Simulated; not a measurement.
**GeH8InN2PSiTe: single points with varied inputs**

Aim: run GeH8InN2PSiTe under a spread of inputs, and see what each costs and gives.

Computed with an electronic-structure code, Gaussian basis. Level: the settings change from run to run.

2 further runs of the same task are left out: 1 for a known fault of the program, 1 that didn't finish.

## 1. The relaxed structure

An earlier PBE0-D4 in a triple-zeta def2 set relaxation fixed the geometry. In, Te take a core potential in def2 sets; no spin-orbit term is included.

15 atoms, charge 0, spin multiplicity 1.

Atoms are counted from 1 here; the program's logs count them from 0.

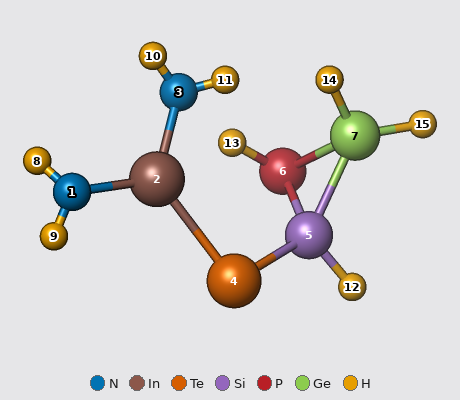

The structure; nitrogen blue, indium brown, tellurium orange, silicon purple, phosphorus red, germanium green, hydrogen amber; atoms are numbered from 1 in the order of the file.

## 2. rPW86-PBE/def2-TZVPD

This run has charge +1, multiplicity 2, restricted open-shell orbitals, D3(BJ) dispersion.

Contents of in.yaml:

```yaml
crystal:
  periodic: [false, false, false]
  atoms:
    - {symbol: N, position_ang: [-2.852765, 0.376393, 2.510031]}
    - {symbol: In, position_ang: [-1.358693, 0.039039, 1.192476]}
    - {symbol: N, position_ang: [0.453264, 0.868191, 1.543865]}
    - {symbol: Te, position_ang: [-1.928584, -1.500562, -0.941382]}
    - {symbol: Si, position_ang: [0.102069, -0.943596, -2.246596]}
    - {symbol: P, position_ang: [1.106166, 1.082445, -2.340421]}
    - {symbol: Ge, position_ang: [2.307139, -0.827381, -1.559353]}
    - {symbol: H, position_ang: [-2.771175, 1.197045, 3.093513]}
    - {symbol: H, position_ang: [-3.795597, 0.320618, 2.153404]}
    - {symbol: H, position_ang: [0.616652, 1.161470, 2.497829]}
    - {symbol: H, position_ang: [1.256565, 0.343086, 1.227919]}
    - {symbol: H, position_ang: [-0.069463, -1.529700, -3.599848]}
    - {symbol: H, position_ang: [0.753070, 1.382142, -0.992654]}
    - {symbol: H, position_ang: [2.703585, -0.728661, -0.082331]}
    - {symbol: H, position_ang: [3.477757, -1.240540, -2.456441]}
basis:
  gaussian: {orbitals: def2-TZVPD}
total_charge: 1
magnetization: {spin_polarized: false, initial_magnetization: 1}
hamiltonian: {xc: {name: rPW86-PBE}, dispersion: d3bj}
output: {forces: true}
```

The run is started by

```bash
> dft run in.yaml --threads 4 --pin off --events-out ev --progress --plain --max-ram 66560MiB --backend cuda --devices 0, --max-vram 37GiB
```

Output, cut to the lines that bear on the results:

```text
Functional definition: rPW86-PBE
  name "rPW86-PBE"
  cite "Murray, Lee & Langreth, J. Chem. Theory Comput. 5, 2754 (2009) doi:10.1021/ct900365q"
  cite "Perdew, Burke & Ernzerhof, Phys. Rev. Lett. 77, 3865 (1996) doi:10.1103/PhysRevLett.77.3865"
  parent pbe
[...]
2569 factors; their error is unknown
[...]
mean field -89316.58489063 eV, -3282.3239537751 hartree, gradient 3.7e-6 eV, S^2 0.750000; 10 other end points of the search recorded, 0 dependent functions left out
[...]
reference -89316.58506912 eV, -3282.3239603343 hartree; 64, 63 occupied and 337, 338 virtual orbitals, 2569 factors
Total energy: -89317.17207784 eV, -3282.3455325070 hartree
Atom 0 at    -2.852765     0.376393     2.510031 Å, force    -0.208806    -0.098139     0.047405 eV/Å
Atom 1 at    -1.358693     0.039039     1.192476 Å, force     0.223082     0.138557     0.332940 eV/Å
Atom 2 at     0.453264     0.868191     1.543865 Å, force     0.172146     0.218456    -0.316582 eV/Å
Atom 3 at    -1.928584    -1.500562    -0.941382 Å, force    -0.180679    -0.507258    -0.411159 eV/Å
Atom 4 at     0.102069    -0.943596    -2.246596 Å, force    -1.155640    -0.020358    -0.721349 eV/Å
Atom 5 at     1.106166     1.082445    -2.340421 Å, force     0.077369    -0.034264    -0.018876 eV/Å
Atom 6 at     2.307139    -0.827381    -1.559353 Å, force     1.277630     0.414634     0.337493 eV/Å
Atom 7 at    -2.771175     1.197045     3.093513 Å, force     0.029221     0.276184     0.284003 eV/Å
Atom 8 at    -3.795597     0.320618     2.153404 Å, force    -0.409380    -0.066953    -0.016482 eV/Å
Atom 9 at     0.616652     1.161470     2.497829 Å, force     0.038126     0.108224     0.319425 eV/Å
Atom 10 at     1.256565     0.343086     1.227919 Å, force     0.265594    -0.160727    -0.023516 eV/Å
Atom 11 at    -0.069463    -1.529700    -3.599848 Å, force     0.061800    -0.080934     0.006032 eV/Å
Atom 12 at     0.753070     1.382142    -0.992654 Å, force    -0.035529     0.124031     0.175027 eV/Å
Atom 13 at     2.703585    -0.728661    -0.082331 Å, force    -0.087091    -0.072144     0.158200 eV/Å
Atom 14 at     3.477757    -1.240540    -2.456441 Å, force    -0.067843    -0.239310    -0.152562 eV/Å
Dipole moment:     0.215934     0.076131    -0.023254 e Å
```

Run time: 34 s. Hardware: 1 × H100 (card shared with other runs) with 4 threads of AMD EPYC 7R13, shared host.

Largest force 1.385 eV/Å.

## 3. wB97M-V/x2c-TZVPPall

in.yaml, as its differences from that of step 2:

```diff
@@ -19,6 +19,3 @@
 basis:
-  gaussian: {orbitals: def2-TZVPD}
-total_charge: 1
-magnetization: {spin_polarized: false, initial_magnetization: 1}
-hamiltonian: {xc: {name: rPW86-PBE}, dispersion: d3bj}
-output: {forces: true}
+  gaussian: {orbitals: x2c-TZVPPall}
+hamiltonian: {xc: {name: wB97M-V}}
```

The command is unchanged.

Output, cut to the lines that bear on the results:

```text
Functional definition: wB97M-V
  name "wB97M-V"
  cite "Mardirossian & Head-Gordon, J. Chem. Phys. 144, 214110 (2016) doi:10.1063/1.4952647"
  cite "Becke, J. Chem. Phys. 107, 8554 (1997) doi:10.1063/1.475007"
  cite "Vydrov & Van Voorhis, J. Chem. Phys. 133, 244103 (2010) doi:10.1063/1.3521275"
  # Of w^i u^j: cxij and so on, Table III.
[...]
  gx(w, u) = 1 - cx + cx01*u + cx10*w
  gss(w, u) = css00 + css04*u^4 + css10*w + css20*w^2 + css43*w^4*u^3
  gos(w, u) = cos00 + cos10*w + (cos20 + cos21*u)*w^2 + (cos60 + cos61*u)*w^6
[...]
      + integral(e_c_pw_mod_opposite_spin*gos(b97_w_opposite, b97_u_opposite)) + vv10(b, c)
3017 factors; their error is unknown
547 factors; integrals over basis functions are off by at most 5.7e-6 eV
[...]
mean field -422305.43899659 eV, -15519.4386342171 hartree, gradient 6.0e-5 eV, S^2 0.000000; 0 other end points of the search recorded, 0 dependent functions left out
reference -422305.43906202 eV, -15519.4386366218 hartree; 92, 92 occupied and 334, 334 virtual orbitals, 3017 factors
Total energy: -422305.43906202 eV, -15519.4386366218 hartree
Relativity: scalar
```

Wall time 17 s (1 × H100 (card shared with other runs) with 4 threads of AMD EPYC 7R13, shared host).

## 4. wB97X/def2-SVPD

in.yaml, as its differences from that of step 3:

```diff
@@ -19,3 +19,4 @@
 basis:
-  gaussian: {orbitals: x2c-TZVPPall}
-hamiltonian: {xc: {name: wB97M-V}}
+  gaussian: {orbitals: def2-SVPD}
+hamiltonian: {xc: {name: wB97X}}
+output: {forces: true}
```

The run is started by

```bash
> dft run in.yaml --threads 4 --pin off --events-out ev --progress --plain --max-ram 66560MiB --backend cpu
```

Output, cut to the lines that bear on the results:

```text
Functional definition: wB97X
  name "wB97X"
  cite "Chai & Head-Gordon, J. Chem. Phys. 128, 084106 (2008) doi:10.1063/1.2834918"
  cite "Becke, J. Chem. Phys. 107, 8554 (1997) doi:10.1063/1.475007"
[...]
  # The coefficients of nought are those of the uniform gas.
[...]
      + exact_x_lr(omega)
[...]
      + integral(e_c_pw_opposite_spin*poly(b97_u_opposite, 1, cos1, cos2, cos3, cos4))
2705 factors; integrals over basis functions are off by at most 1.2e-3 eV
928 factors; integrals over basis functions are off by at most 2.7e-5 eV
[...]
mean field -89251.82381448 eV, -3279.9440281230 hartree, gradient 5.1e-5 eV, S^2 0.000000; 0 other end points of the search recorded, 0 dependent functions left out
[...]
reference -89251.82374733 eV, -3279.9440256553 hartree; 64, 64 occupied and 193, 193 virtual orbitals, 2705 factors
Total energy: -89251.82374733 eV, -3279.9440256553 hartree
[...]
Atom 5 at     1.106166     1.082445    -2.340421 Å, force     0.056443    -0.047391     0.038461 eV/Å
Atom 6 at     2.307139    -0.827381    -1.559353 Å, force     0.088541     0.058932    -0.022703 eV/Å
Atom 7 at    -2.771175     1.197045     3.093513 Å, force    -0.029799     0.095373     0.190234 eV/Å
Atom 8 at    -3.795597     0.320618     2.153404 Å, force    -0.219965    -0.047098     0.020698 eV/Å
Atom 9 at     0.616652     1.161470     2.497829 Å, force     0.083187     0.111905     0.115688 eV/Å
Atom 10 at     1.256565     0.343086     1.227919 Å, force     0.222492    -0.022463    -0.073740 eV/Å
Atom 11 at    -0.069463    -1.529700    -3.599848 Å, force    -0.012183    -0.028238    -0.059771 eV/Å
Atom 12 at     0.753070     1.382142    -0.992654 Å, force    -0.018182     0.088413     0.035005 eV/Å
Atom 13 at     2.703585    -0.728661    -0.082331 Å, force    -0.036878     0.002003    -0.057689 eV/Å
Atom 14 at     3.477757    -1.240540    -2.456441 Å, force    -0.076675    -0.003594     0.046080 eV/Å
Dipole moment:     0.000396    -0.056991     0.343770 e Å
```

It took 24 s on 4 threads of AMD EPYC 7R13, shared host; peak memory 1.9 GiB.

Largest force 0.253 eV/Å, dipole 1.67 D.

## 5. MP2/def2-mTZVPP

Set apart from the defaults: coordinates scaled by 1.12.

Contents of in.yaml:

```yaml
crystal:
  periodic: [false, false, false]
  atoms:
    - {symbol: N, position_ang: [-3.195097, 0.421560, 2.811235]}
    - {symbol: In, position_ang: [-1.521736, 0.043724, 1.335573]}
    - {symbol: N, position_ang: [0.507656, 0.972374, 1.729129]}
    - {symbol: Te, position_ang: [-2.160014, -1.680630, -1.054347]}
    - {symbol: Si, position_ang: [0.114317, -1.056828, -2.516188]}
    - {symbol: P, position_ang: [1.238906, 1.212339, -2.621272]}
    - {symbol: Ge, position_ang: [2.583995, -0.926667, -1.746476]}
    - {symbol: H, position_ang: [-3.103716, 1.340691, 3.464735]}
    - {symbol: H, position_ang: [-4.251068, 0.359092, 2.411812]}
    - {symbol: H, position_ang: [0.690650, 1.300847, 2.797568]}
    - {symbol: H, position_ang: [1.407352, 0.384257, 1.375269]}
    - {symbol: H, position_ang: [-0.077798, -1.713263, -4.031830]}
    - {symbol: H, position_ang: [0.843438, 1.547999, -1.111772]}
    - {symbol: H, position_ang: [3.028015, -0.816100, -0.092211]}
    - {symbol: H, position_ang: [3.895088, -1.389405, -2.751214]}
basis:
  gaussian: {orbitals: def2-mTZVPP}
hamiltonian: {xc: {name: HF}}
correlation: {method: mp2}
output: {forces: true}
```

The command is unchanged.

Output, cut to the lines that bear on the results:

```text
Functional definition: HF
  name "HF"
  cite "Fock, Z. Phys. 61, 126 (1930) doi:10.1007/BF01340294"
  parent pbe
[...]
2508 factors; integrals over basis functions are off by at most 1.5e-3 eV
[...]
mean field -89110.36542119 eV, -3274.7455280536 hartree, gradient 1.7e-6 eV, S^2 0.000000; 3 other end points of the search recorded, 0 dependent functions left out
29 core orbitals not correlated: weight in the atoms' cores, before any rotation towards them, 1.000 or more for the frozen orbitals, at most 0.000 for the correlated occupied ones
reference -89110.36542119 eV, -3274.7455280536 hartree; 35, 35 occupied and 186, 186 virtual orbitals, 2508 factors
second order -31.31161789 eV of doubles, -0.00000000 eV of singles
[...]
Total energy: -89141.67703908 eV, -3275.8962087873 hartree
Atom 0 at    -3.195097     0.421560     2.811235 Å, force    -1.232004     1.603268    -0.194120 eV/Å
[...]
Atom 5 at     1.238906     1.212339    -2.621272 Å, force    -0.622192    -1.724708     2.704839 eV/Å
Atom 6 at     2.583995    -0.926667    -1.746476 Å, force    -0.110761     0.432237    -0.039617 eV/Å
Atom 7 at    -3.103716     1.340691     3.464735 Å, force    -0.356502    -2.722741    -2.393748 eV/Å
Atom 8 at    -4.251068     0.359092     2.411812 Å, force     3.438643     0.529692     1.082978 eV/Å
Atom 9 at     0.690650     1.300847     2.797568 Å, force    -0.568969    -1.409743    -3.260485 eV/Å
Atom 10 at     1.407352     0.384257     1.375269 Å, force    -2.914649     1.576636     1.363746 eV/Å
Atom 11 at    -0.077798    -1.713263    -4.031830 Å, force     0.253303     0.927436     2.160101 eV/Å
Atom 12 at     0.843438     1.547999    -1.111772 Å, force     0.612925    -0.671395    -2.267447 eV/Å
Atom 13 at     3.028015    -0.816100    -0.092211 Å, force    -0.602065    -0.141927    -2.255345 eV/Å
Atom 14 at     3.895088    -1.389405    -2.751214 Å, force    -1.798216     0.648970     1.399005 eV/Å
Dipole moment:     0.054863    -0.070698     0.270519 e Å
```

Wall time 32 s (4 threads of AMD EPYC 7R13, shared host).

Largest force 3.644 eV/Å, dipole 1.37 D.

(Part 1 of 2 ends here.)
